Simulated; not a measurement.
# BH₃+ (quartet): one geometry, many settings

What do other methods and options give for BH₃+ (quartet) at this geometry, and how long do they take?

Method: the settings change from run to run; program: unnamed code, Gaussian basis.

16 further runs of the same task are left out: 2 for a known fault of the program, 4 that didn't finish, 10 set aside as unsound or not needed.

## 1. The geometry

The geometry is a PBE0/def2-TZVP stationary point (not a proven minimum) of the parent state, kept for this charge and spin.

4 atoms, charge 1, spin multiplicity 4.

Atoms are counted from 1 here; the program's logs count them from 0.

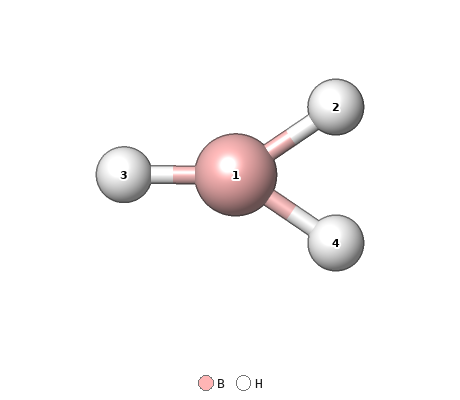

The structure; boron pink, hydrogen white; atoms are numbered from 1 in the order of the file.

## 2. CASSCF(3,6)/6-31G*

in.yaml

```yaml
crystal:
  periodic: [false, false, false]
  atoms:
    - {symbol: B, position_ang: [0.000000, 0.000000, 0.068140]}
    - {symbol: H, position_ang: [0.000000, 0.717784, -0.986606]}
    - {symbol: H, position_ang: [0.000000, 0.000000, 1.242354]}
    - {symbol: H, position_ang: [0.000000, -0.717784, -0.986606]}
basis:
  gaussian: {orbitals: "6-31G*", fitting: {mean_field: def2-universal-jkfit}}
total_charge: 1
magnetization: {spin_polarized: false, initial_magnetization: 3}
correlation: {active_space: {window: {electrons: 3, orbitals: 6}, states: [{multiplicity: 4, weights: [1, 1]}]}}
accuracy: high
scf: {lower_state_search: light}
output: {forces: true}
```

The run is started by

```sh
> dft run in.yaml --threads 1 --pin off --events-out ev --progress --plain --max-ram 2393MiB
```

Standard output:

```text
Functional definition: HF
  name "HF"
  cite "Fock, Z. Phys. 61, 126 (1930) doi:10.1007/BF01340294"
  parent pbe
  exchange = exact_x
  correlation = 0
129 factors; integrals over basis functions are off by at most 6.7e-2 eV
mean field evaluation 1: about -699.6085 eV, gradient 1.0e1 eV
mean field evaluation 2: about -700.2752 eV, gradient 2.6e0 eV
mean field evaluation 4: about -700.4739 eV, gradient 8.8e-1 eV
mean field evaluation 8: about -700.4994 eV, gradient 6.0e-4 eV
mean field -700.49939059 eV, -25.7428777887 hartree, gradient 4.5e-8 eV, S^2 3.750000; 0 other end points of the search recorded, 0 dependent functions left out
reference -700.49939059 eV, -25.7428777887 hartree; 5, 2 occupied and 16, 19 virtual orbitals, 129 factors
state -700.42937788 eV, -25.7403048690 hartree
state -695.38986987 eV, -25.5551063654 hartree
the calculation of the forces begins
WARN: the results are in doubt because the forces break the atoms' symmetry
Total energy: -697.90962387 eV, -25.6477056172 hartree
Atom 0 at     0.000000     0.000000     0.068140 Å, force    -0.000000     0.415224    -6.693839 eV/Å
Atom 1 at     0.000000     0.717784    -0.986606 Å, force     0.000000     1.312759    -2.794888 eV/Å
Atom 2 at     0.000000     0.000000     1.242354 Å, force     0.000000    -1.509856     8.205158 eV/Å
Atom 3 at     0.000000    -0.717784    -0.986606 Å, force     0.000000    -0.218128     1.283570 eV/Å
Dipole moment:     0.000000    -0.095368     0.206637 e Å
In doubt: the forces break the atoms' symmetry
```

It took 0.24 s on 1 thread of Intel Xeon Platinum 8488C, shared host.

From the report: 20 determinants; active occupations (of the averaged states) 1.00, 1.00, 0.50, 0.50, 0.00, 0.00. Mind the lines of doubt at the end of the log.

## 3. BCCD on ROHF/aug-cc-pVDZ

in.yaml

```yaml
crystal:
  periodic: [false, false, false]
  atoms:
    - {symbol: B, position_ang: [0.000000, 0.000000, 0.068140]}
    - {symbol: H, position_ang: [0.000000, 0.717784, -0.986606]}
    - {symbol: H, position_ang: [0.000000, 0.000000, 1.242354]}
    - {symbol: H, position_ang: [0.000000, -0.717784, -0.986606]}
basis:
  gaussian: {orbitals: aug-cc-pVDZ}
total_charge: 1
magnetization: {spin_polarized: false, initial_magnetization: 3}
correlation: {method: bccd, electrons: all}
scf: {lower_state_search: off}
```

The command is unchanged.

Standard output, cut to the lines that bear on the results:

```text
Functional definition: HF
  name "HF"
  cite "Fock, Z. Phys. 61, 126 (1930) doi:10.1007/BF01340294"
  parent pbe
[...]
480 factors; integrals over basis functions are off by at most 1.4e-3 eV
[...]
mean field -700.85457269 eV, -25.7559304901 hartree, gradient 2.4e-6 eV, S^2 3.750000; 0 other end points of the search recorded, 0 dependent functions left out
reference -700.85457269 eV, -25.7559304901 hartree; 5, 2 occupied and 45, 48 virtual orbitals, 480 factors
second order -1.70249738 eV of doubles, -0.04259136 eV of singles
cycle   1  -2.09201416 eV  change   -3.5e-1 eV  update   4.9e-2
[...]
cycle  11  -2.27398121 eV  change   -9.1e-7 eV  update   4.5e-6
Total energy: -703.12855390 eV, -25.8394977583 hartree
Checks for a lower state left out: stability, starts, cluster_reference, orbital_swaps, neighbouring_geometries, increment
```

It took 0.93 s on 1 thread of Intel Xeon Platinum 8488C, shared host.

From the report: correlation -2.2740 eV; largest double amplitude 0.06.

## 4. CASSCF(3,8)/6-31G

in.yaml, as its differences from that of step 3:

```diff
@@ -8,6 +8,5 @@
 basis:
-  gaussian: {orbitals: aug-cc-pVDZ}
+  gaussian: {orbitals: 6-31G}
 total_charge: 1
 magnetization: {spin_polarized: false, initial_magnetization: 3}
-correlation: {method: bccd, electrons: all}
-scf: {lower_state_search: off}
+correlation: {active_space: {window: {electrons: 3, orbitals: 8}, states: [{multiplicity: 4, weights: [1, 1]}], root: 0}}
```

Launched as before.

Standard output:

```text
Functional definition: HF
  name "HF"
  cite "Fock, Z. Phys. 61, 126 (1930) doi:10.1007/BF01340294"
  parent pbe
  exchange = exact_x
  correlation = 0
335 factors; integrals over basis functions are off by at most 9.1e-8 eV
mean field evaluation 1: about -699.2617 eV, gradient 9.8e0 eV
mean field evaluation 2: about -699.2670 eV, gradient 9.8e0 eV
mean field evaluation 4: about -700.0488 eV, gradient 1.3e0 eV
mean field evaluation 8: about -700.1366 eV, gradient 3.1e-2 eV
mean field -700.13641986 eV, -25.7295388604 hartree, gradient 8.0e-7 eV, S^2 3.750000; 0 other end points of the search recorded, 0 dependent functions left out
reference -700.13641986 eV, -25.7295388604 hartree; 5, 2 occupied and 10, 13 virtual orbitals, 335 factors
state -700.23579740 eV, -25.7331909176 hartree
state -694.87134303 eV, -25.5360508558 hartree
Total energy: -700.23579740 eV, -25.7331909176 hartree
```

It took 0.97 s on 1 thread of Intel Xeon Platinum 8488C, shared host.

From the report: 56 determinants; active occupations (of the averaged states) 1.00, 1.00, 0.50, 0.50, 0.00, 0.00, 0.00, 0.00.

## 5. HF/aug-cc-pVDZ

in.yaml

```yaml
crystal:
  periodic: [false, false, false]
  atoms:
    - {symbol: B, position_ang: [0.000000, 0.000000, 0.068140]}
    - {symbol: H, position_ang: [0.000000, 0.717784, -0.986606]}
    - {symbol: H, position_ang: [0.000000, 0.000000, 1.242354]}
    - {symbol: H, position_ang: [0.000000, -0.717784, -0.986606]}
basis:
  gaussian: {orbitals: aug-cc-pVDZ, fitting: {mean_field: def2-universal-jkfit}}
total_charge: 1
magnetization: {spin_polarized: true, initial_magnetization: 3}
hamiltonian: {xc: hf}
accuracy: high
scf: {lower_state_search: full}
output: {forces: true, orbitals: {seedname: orbitals}}
```

Launched as before.

Standard output, cut to the lines that bear on the results:

```text
Functional definition: HF
  name "HF"
  cite "Fock, Z. Phys. 61, 126 (1930) doi:10.1007/BF01340294"
  parent pbe
[...]
129 factors; integrals over basis functions are off by at most 3.1e-1 eV
[...]
mean field -700.91985755 eV, -25.7583296646 hartree, gradient 7.2e-9 eV, S^2 3.755947; 4 other end points of the search recorded, 0 dependent functions left out
[...]
reference -700.91985755 eV, -25.7583296646 hartree; 5, 2 occupied and 45, 48 virtual orbitals, 129 factors
Total energy: -700.91985755 eV, -25.7583296646 hartree
Atom 0 at     0.000000     0.000000     0.068140 Å, force    -0.000000     0.000000    -6.651904 eV/Å
Atom 1 at     0.000000     0.717784    -0.986606 Å, force     0.000000     0.258516     0.737002 eV/Å
Atom 2 at     0.000000     0.000000     1.242354 Å, force    -0.000000     0.000000     5.177900 eV/Å
Atom 3 at     0.000000    -0.717784    -0.986606 Å, force    -0.000000    -0.258516     0.737002 eV/Å
Dipole moment:    -0.000000    -0.000000     0.237077 e Å
```

Run time: 0.21 s. Hardware: 1 thread of Intel Xeon Platinum 8488C, shared host.

From the report: ⟨S²⟩ of the determinant 3.756 (pure quartet: 3.75).

## 6. CISD/STO-3G

in.yaml

```yaml
crystal:
  periodic: [false, false, false]
  atoms:
    - {symbol: B, position_ang: [0.000000, 0.000000, 0.068140]}
    - {symbol: H, position_ang: [0.000000, 0.717784, -0.986606]}
    - {symbol: H, position_ang: [0.000000, 0.000000, 1.242354]}
    - {symbol: H, position_ang: [0.000000, -0.717784, -0.986606]}
basis:
  gaussian: {orbitals: STO-3G}
total_charge: 1
magnetization: {spin_polarized: false, initial_magnetization: 3}
correlation: {active_space: {ras: {orbitals: [1, 3, 3], electrons: 5, max_holes: 2, max_particles: 2}, fixed_orbitals: true}}
```

Launched as before.

Standard output:

```text
Functional definition: HF
  name "HF"
  cite "Fock, Z. Phys. 61, 126 (1930) doi:10.1007/BF01340294"
  parent pbe
  exchange = exact_x
  correlation = 0
98 factors; integrals over basis functions are off by at most 1.1e-5 eV
mean field evaluation 1: about -690.8477 eV, gradient 7.9e0 eV
mean field evaluation 2: about -690.8604 eV, gradient 7.9e0 eV
mean field evaluation 4: about -691.3637 eV, gradient 1.2e0 eV
mean field evaluation 8: about -691.4607 eV, gradient 1.9e-1 eV
mean field -691.46296896 eV, -25.4107954187 hartree, gradient 3.1e-6 eV, S^2 3.750000; 0 other end points of the search recorded, 0 dependent functions left out
reference -691.46296896 eV, -25.4107954187 hartree; 5, 2 occupied and 3, 6 virtual orbitals, 98 factors
state -692.44703920 eV, -25.4469593330 hartree
Total energy: -692.44703920 eV, -25.4469593330 hartree
```

It took 0.06 s on 1 thread of Intel Xeon Platinum 8488C, shared host.

From the report: 52 determinants.

## 7. CISD/6-31G

in.yaml, as its differences from that of step 6:

```diff
@@ -8,5 +8,5 @@
 basis:
-  gaussian: {orbitals: STO-3G}
+  gaussian: {orbitals: 6-31G}
 total_charge: 1
 magnetization: {spin_polarized: false, initial_magnetization: 3}
-correlation: {active_space: {ras: {orbitals: [1, 3, 3], electrons: 5, max_holes: 2, max_particles: 2}, fixed_orbitals: true}}
+correlation: {active_space: {ras: {orbitals: [1, 3, 10], electrons: 5, max_holes: 2, max_particles: 2}, fixed_orbitals: true}}
```

Same command.

Standard output:

```text
Functional definition: HF
  name "HF"
  cite "Fock, Z. Phys. 61, 126 (1930) doi:10.1007/BF01340294"
  parent pbe
  exchange = exact_x
  correlation = 0
222 factors; integrals over basis functions are off by at most 3.9e-4 eV
mean field evaluation 1: about -699.2617 eV, gradient 9.8e0 eV
mean field evaluation 2: about -699.2670 eV, gradient 9.8e0 eV
mean field evaluation 4: about -700.0487 eV, gradient 1.3e0 eV
mean field evaluation 8: about -700.1365 eV, gradient 3.1e-2 eV
mean field -700.13634685 eV, -25.7295361775 hartree, gradient 7.7e-7 eV, S^2 3.750000; 0 other end points of the search recorded, 0 dependent functions left out
reference -700.13634685 eV, -25.7295361775 hartree; 5, 2 occupied and 10, 13 virtual orbitals, 222 factors
state -701.47020334 eV, -25.7785544993 hartree
Total energy: -701.47020334 eV, -25.7785544993 hartree
```

Run time: 0.15 s. Hardware: 1 thread of Intel Xeon Platinum 8488C, shared host.

From the report: 470 determinants.

## 8. CCSDT on ROHF/cc-pVDZ

in.yaml, as its differences from that of step 7:

```diff
@@ -8,5 +8,5 @@
 basis:
-  gaussian: {orbitals: 6-31G}
+  gaussian: {orbitals: cc-pVDZ}
 total_charge: 1
 magnetization: {spin_polarized: false, initial_magnetization: 3}
-correlation: {active_space: {ras: {orbitals: [1, 3, 10], electrons: 5, max_holes: 2, max_particles: 2}, fixed_orbitals: true}}
+correlation: {method: ccsdt, electrons: all}
```

Same command.

Standard output, cut to the lines that bear on the results:

```text
Functional definition: HF
  name "HF"
  cite "Fock, Z. Phys. 61, 126 (1930) doi:10.1007/BF01340294"
  parent pbe
[...]
518 factors; integrals over basis functions are off by at most 2.0e-7 eV
[...]
mean field -700.80701139 eV, -25.7541826444 hartree, gradient 1.0e-6 eV, S^2 3.750000; 0 other end points of the search recorded, 0 dependent functions left out
reference -700.80701139 eV, -25.7541826444 hartree; 5, 2 occupied and 24, 27 virtual orbitals, 518 factors
second order -1.64285887 eV of doubles, -0.04129045 eV of singles
cycle   1  -2.01979902 eV  change   -3.4e-1 eV  update   5.2e-2
[...]
cycle  14  -2.28574585 eV  change    3.4e-7 eV  update   4.1e-7
Total energy: -703.09275723 eV, -25.8381822549 hartree
```

It took 1.3 s on 1 thread of Intel Xeon Platinum 8488C, shared host.

From the report: correlation -2.2857 eV; T1 0.044; largest double amplitude 0.08.

## 9. MRCISD+Q(3,8)/6-31G

in.yaml, as its differences from that of step 8:

```diff
@@ -8,5 +8,5 @@
 basis:
-  gaussian: {orbitals: cc-pVDZ}
+  gaussian: {orbitals: 6-31G}
 total_charge: 1
 magnetization: {spin_polarized: false, initial_magnetization: 3}
-correlation: {method: ccsdt, electrons: all}
+correlation: {method: fic_mrcisd_q, electrons: outside_noble_gas, active_space: {window: {electrons: 3, orbitals: 8}}}
```

Launched as before.

Standard output, cut to the lines that bear on the results:

```text
Functional definition: HF
  name "HF"
  cite "Fock, Z. Phys. 61, 126 (1930) doi:10.1007/BF01340294"
  parent pbe
[...]
222 factors; integrals over basis functions are off by at most 3.9e-4 eV
[...]
mean field -700.13634685 eV, -25.7295361775 hartree, gradient 7.7e-7 eV, S^2 3.750000; 0 other end points of the search recorded, 0 dependent functions left out
reference -700.13634685 eV, -25.7295361775 hartree; 5, 2 occupied and 10, 13 virtual orbitals, 222 factors
state -700.27905222 eV, -25.7347805028 hartree
contracted CI cycle   1: correlation 0.00000000 eV, 0.0000000000 hartree, residual 6.99e0 eV
contracted CI cycle   2: correlation -1.10591134 eV, -0.0406414921 hartree, residual 1.61e0 eV
contracted CI cycle   3: correlation -1.17810750 eV, -0.0432946520 hartree, residual 5.98e-1 eV
contracted CI cycle   4: correlation -1.18849564 eV, -0.0436764091 hartree, residual 2.93e-1 eV
contracted CI cycle   5: correlation -1.19257509 eV, -0.0438263262 hartree, residual 2.05e-1 eV
contracted CI cycle   6: correlation -1.19378521 eV, -0.0438707972 hartree, residual 8.19e-2 eV
contracted CI cycle   7: correlation -1.19391885 eV, -0.0438757083 hartree, residual 2.12e-2 eV
contracted CI cycle   8: correlation -1.19392781 eV, -0.0438760377 hartree, residual 5.78e-3 eV
contracted CI cycle   9: correlation -1.19392840 eV, -0.0438760596 hartree, residual 1.60e-3 eV
contracted CI cycle  10: correlation -1.19392845 eV, -0.0438760613 hartree, residual 4.03e-4 eV
state -700.27905222 eV, -25.7347805028 hartree; corrected -701.53191422 eV, -25.7808223322 hartree
Total energy: -701.53191422 eV, -25.7808223322 hartree
```

Wall time 1.2 s (1 thread of Intel Xeon Platinum 8488C, shared host).

From the report: 18 determinants; active occupations 1.00, 1.00, 1.00, 0.00, 0.00, 0.00, 0.00, 0.00.

## 10. CCSDT on UHF/6-31G*

in.yaml

```yaml
crystal:
  periodic: [false, false, false]
  atoms:
    - {symbol: B, position_ang: [0.000000, 0.000000, 0.068140]}
    - {symbol: H, position_ang: [0.000000, 0.717784, -0.986606]}
    - {symbol: H, position_ang: [0.000000, 0.000000, 1.242354]}
    - {symbol: H, position_ang: [0.000000, -0.717784, -0.986606]}
basis:
  gaussian: {orbitals: "6-31G*"}
total_charge: 1
magnetization: {spin_polarized: true, initial_magnetization: 3}
correlation: {method: ccsdt, electrons: all}
output: {forces: true}
```

Same command.

Standard output, cut to the lines that bear on the results:

```text
Functional definition: HF
  name "HF"
  cite "Fock, Z. Phys. 61, 126 (1930) doi:10.1007/BF01340294"
  parent pbe
[...]
389 factors; integrals over basis functions are off by at most 1.9e-7 eV
[...]
mean field -700.54021539 eV, -25.7443780722 hartree, gradient 9.2e-6 eV, S^2 3.752936; 1 other end points of the search recorded, 0 dependent functions left out
determinant -700.54021539 eV, -25.7443780722 hartree, with singles and doubles -702.51717532 eV, -25.8170300098 hartree
determinant -697.32113548 eV, -25.6260790677 hartree, with singles and doubles -699.60522435 eV, -25.7100177854 hartree
reference -700.54021539 eV, -25.7443780722 hartree; 5, 2 occupied and 16, 19 virtual orbitals, 389 factors
second order -1.48387726 eV of doubles, -0.00000000 eV of singles
cycle   1  -1.78074260 eV  change   -3.0e-1 eV  update   5.1e-2
[...]
cycle  13  -2.03504337 eV  change    2.3e-7 eV  update   5.5e-7
[...]
Total energy: -702.57525876 eV, -25.8191645366 hartree
Atom 0 at     0.000000     0.000000     0.068140 Å, force     0.000000    -0.000000    -5.605257 eV/Å
Atom 1 at     0.000000     0.717784    -0.986606 Å, force    -0.000000     1.181878     0.662094 eV/Å
Atom 2 at     0.000000     0.000000     1.242354 Å, force     0.000000     0.000000     4.281068 eV/Å
Atom 3 at     0.000000    -0.717784    -0.986606 Å, force     0.000000    -1.181878     0.662094 eV/Å
Dipole moment:     0.000000     0.000000     0.133779 e Å
```

It took 2.6 s on 1 thread of Intel Xeon Platinum 8488C, shared host.

From the report: ⟨S²⟩ of the determinant 3.753 (pure quartet: 3.75); correlation -2.0350 eV; T1 0.043; largest double amplitude 0.09.

## 11. All runs side by side

Where basis and cores are those of an earlier FCI/aug-cc-pVDZ run (-703.1581 eV), and the state is the same kind, the miss against it is given. † marks a result that the program doubts.

| level | correlated | functions | energy (eV) | from FCI (meV) | time |
| --- | --- | --- | --- | --- | --- |
| CASSCF(3,6)/6-31G* (mean of several states) † |  | 21 | -697.9096 |  | 0.24 s |
| BCCD on ROHF/aug-cc-pVDZ | all | 50 | -703.1286 |  | 0.93 s |
| CASSCF(3,8)/6-31G (lowest root of an average) |  | 15 | -700.2358 |  | 0.97 s |
| HF/aug-cc-pVDZ |  | 50 | -700.9199 | 2238.2 | 0.21 s |
| CISD/STO-3G | valence | 8 | -692.4470 |  | 0.06 s |
| CISD/6-31G | valence | 15 | -701.4702 |  | 0.15 s |
| CCSDT on ROHF/cc-pVDZ | all | 29 | -703.0928 |  | 1.3 s |
| MRCISD+Q(3,8)/6-31G | outside noble gas | 15 | -701.5319 |  | 1.2 s |
| CCSDT on UHF/6-31G* | all | 21 | -702.5753 |  | 2.6 s |

## 12. Outcome

| quantity | value |
| --- | --- |
| runs | 9 |
| quickest | CISD/STO-3G, 0.06 s |
| slowest | CCSDT on UHF/6-31G*, 2.6 s |

Total energies in different bases, with other cores or another treatment of relativity can't be set against each other. CCSDT on UHF/6-31G* took 43 times as long as CISD/STO-3G; the jobs differ in more than the method. Hartree-Fock, CASSCF and CASCI lack dynamic correlation by design.
